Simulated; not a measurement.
System: BaAlGeH, space group P3m1 (No. 156).

Input of the run:
```
crystal:
  lattice:
    - [4.3464855165, 0.0, 0.0]
    - [-2.1732427582, 3.7641668745, 0.0]
    - [0.0, 0.0, 5.2603264789]
  atoms:
    - { symbol: Ba, position: [0.3333333333, 0.6666666667, 0.1017621453] }
    - { symbol: Al, position: [0.0, 0.0, 0.6414790113] }
    - { symbol: Ge, position: [0.6666666667, 0.3333333333, 0.5542842498] }
    - { symbol: H, position: [0.0, 0.0, 0.9684755936] }
kpoints:
  mp_grid: { grid: [6, 6, 4] }
hamiltonian:
  xc: r2scan
scf:
  occupations: { method: fixed }
dielectric: {}
```

Command:
```bash
dft run input.yaml --threads 2 --pin off --max-ram 2211MiB --backend cpu --events-out ev --progress --plain --runs-dir out
```

Computed with an electronic-structure code: Born effective charges by linear response at the zone centre, in units of the proton charge, Cartesian axes of the given cell; DFT, r2SCAN, plane waves, PAW. Level: r2SCAN, no spin polarisation.

periodic directions 3; potentials PAW; wave cutoff 500 eV; k mesh 6×6×4.

Describe the result: the mean Born effective charge of each atom. The cases: Ba; Al; Ge; H.

The largest in size is that of Ge, −2.64 e, and the charges add up to 0.00 e. Al is the most anisotropic: its diagonal components run from 1.10 to 2.32 e.

| atom | mean Born effective charge (e) | Born charge xx (e) | Born charge zz (e) |
| --- | --- | --- | --- |
| Ba | 2.23 | 1.993 | 2.700 |
| Al | 1.91 | 2.316 | 1.102 |
| Ge | −2.64 | −2.898 | −2.122 |
| H | −1.50 | −1.410 | −1.680 |

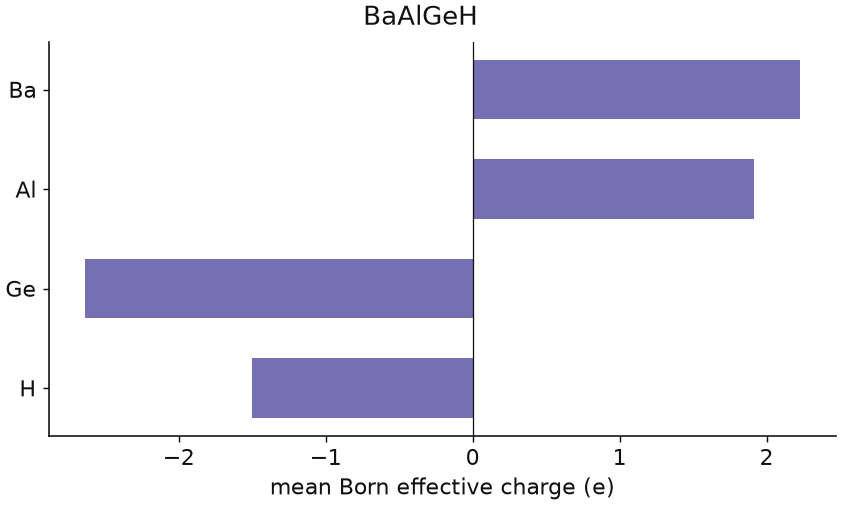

The run behind this (4 atoms in its input) took 2.5 min on 2 threads of Arm Neoverse V1, with a peak memory of 1.4 GiB. The host was shared, so the time is rough. The program was a development build.
